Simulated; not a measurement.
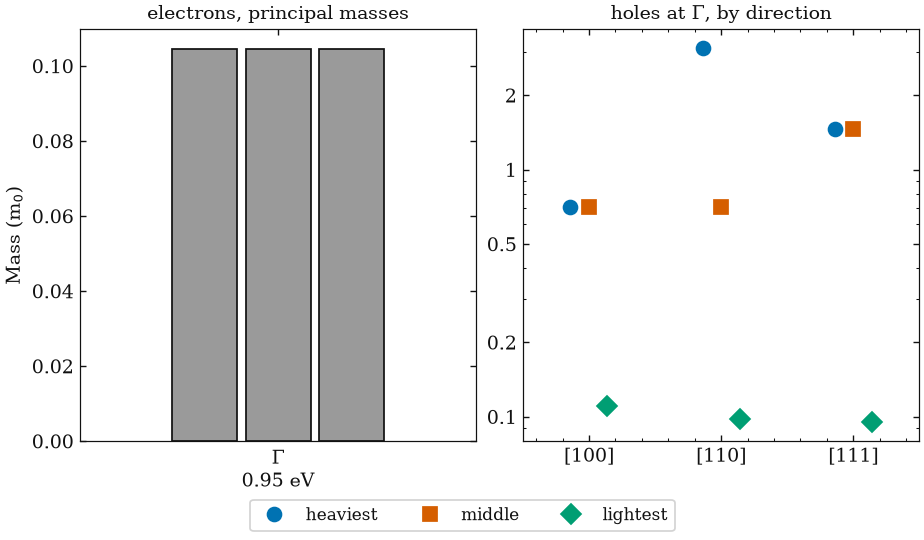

Effective masses at the band extrema of zincblende CdS, space group F-43m, 2 atoms in the primitive cell, in a cell relaxed beforehand (cubic a = 5.757 Å), in units of the free-electron mass, from finite differences of the levels. Left, the three principal masses of each conduction valley, with its energy above the valence top; right, the masses of the bands that meet at the valence top.

Level of theory: LDA, all-electron LAPW, no spin polarisation, no spin-orbit coupling, 8×8×8 k mesh.

What are the masses of the lowest valley?

It lies at Γ, 0.95 eV above the valence top, and is isotropic with m* = 0.104.

How do the hole masses depend on direction?

Along [100] 0.707, 0.707 and 0.11; along [110] 3.1, 0.706 and 0.0981; along [111] 1.46, 1.46 and 0.0948.

LDA, GGA and most meta-GGA functionals understate gaps. The usual form of CdS is wurtzite, though both occur. Without spin-orbit coupling the bands that meet at the top aren't the heavy and light holes of experiment. An understated gap makes light masses too light.

Run time: a run of the calculation behind this (2 atoms in its input) took 8.4 s on one thread of Arm Neoverse V2, with a peak memory of 0.27 GiB. The command was `dft run input.yaml --threads 1 --pin off --max-ram 3072MiB --backend cpu --events-out ev --progress --plain --runs-dir out`. The host was shared with other jobs. The program was a development build.
